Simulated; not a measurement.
```cif
data_structure
_symmetry_space_group_name_H-M 'P 1'
_symmetry_Int_Tables_number 1
_cell_length_a 3.2072
_cell_length_b 3.2072
_cell_length_c 24.5585
_cell_angle_alpha 90.000
_cell_angle_beta 90.000
_cell_angle_gamma 120.000
_cell_volume 218.77
loop_
_atom_site_label
_atom_site_type_symbol
_atom_site_fract_x
_atom_site_fract_y
_atom_site_fract_z
_atom_site_occupancy
Mg1 Mg 0.66667 0.33333 0.11594 1
Mg2 Mg 0.33333 0.66667 0.44928 1
Mg3 Mg 0.00000 0.00000 0.78261 1
Sc1 Sc 0.66667 0.33333 0.32883 1
Sc2 Sc 0.33333 0.66667 0.66216 1
Sc3 Sc 0.00000 0.00000 0.99549 1
Al1 Al 0.00000 0.00000 0.21333 1
Al2 Al 0.66667 0.33333 0.54666 1
Al3 Al 0.33333 0.66667 0.88000 1
O1 O 0.66667 0.33333 0.21263 1
O2 O 0.33333 0.66667 0.54597 1
O3 O 0.00000 0.00000 0.87930 1
O4 O 0.00000 0.00000 0.13792 1
O5 O 0.66667 0.33333 0.47126 1
O6 O 0.33333 0.66667 0.80459 1
O7 O 0.66667 0.33333 0.03635 1
O8 O 0.33333 0.66667 0.36968 1
O9 O 0.00000 0.00000 0.70302 1
O10 O 0.00000 0.00000 0.28802 1
O11 O 0.66667 0.33333 0.62135 1
O12 O 0.33333 0.66667 0.95469 1
```

Space group R3m; a structure from a database of computed crystals, not necessarily the ambient phase.

The calculation used DFT LDA, scalar-relativistic, plane waves, PAW.

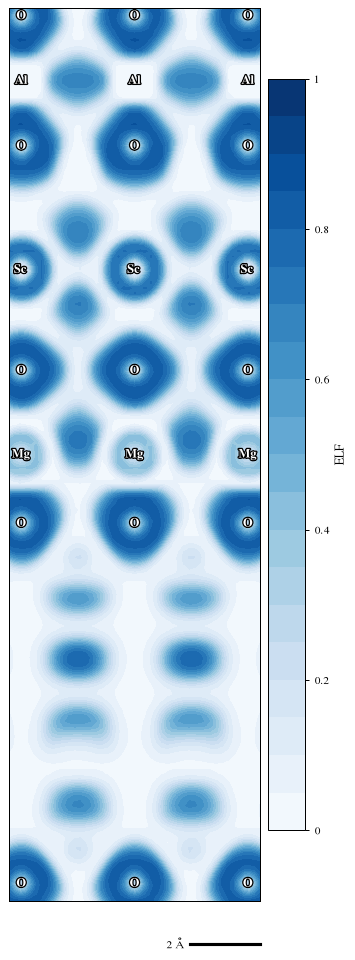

MgScAlO4. ELF on the (100) plane of the conventional cell.

Core electrons are frozen (PAW), and the valence fields are smoothed inside the atomic spheres.

> Read the bonding off the picture.

The plane passes through Mg, Sc, Al and O nuclei. Atoms just off the plane (Mg, 0.9 Å away, Sc, 0.9 Å away, Al, 0.9 Å away and O, 0.9 Å away) can leave unmarked features too. Al–O (1.85 Å): the ELF peaks at about 0.85 in the valence shell of O, 0.6 Å from its nucleus, and is about 0.80 at the midpoint. Mg–O (1.95 Å): the ELF peaks at about 0.85 in the valence shell of O, 0.7 Å from its nucleus, and is about 0.35 at the midpoint (a closed-shell, largely ionic contact). The features right at Sc lie inside the PAW spheres, where the map follows smoothed inner orbitals and isn't to be read closely.

> What Bader charges does the calculation give?

Electrons move from Mg, Sc and Al towards O. Bader charges: Mg +1.69, Sc +2.00, Al +2.52 and O −1.69 to −1.41 e.

> Does the calculation give a band gap?

It is gapped, with a Kohn–Sham gap of 4.5 eV on the k-point mesh, an upper bound to the gap of this method.

Time and hardware: the LDA single point behind this (7 atoms in its input) took 4.2 min of wall time on 2 threads of Intel Xeon at 2.5 GHz (Skylake/Cascade Lake), with a peak memory of 0.74 GiB. The command was `dft run input.yaml --threads 2 --pin off --max-ram 5120MiB --backend cpu --events-out ev --progress --plain --runs-dir out`. The host was shared, and the program was a development build.
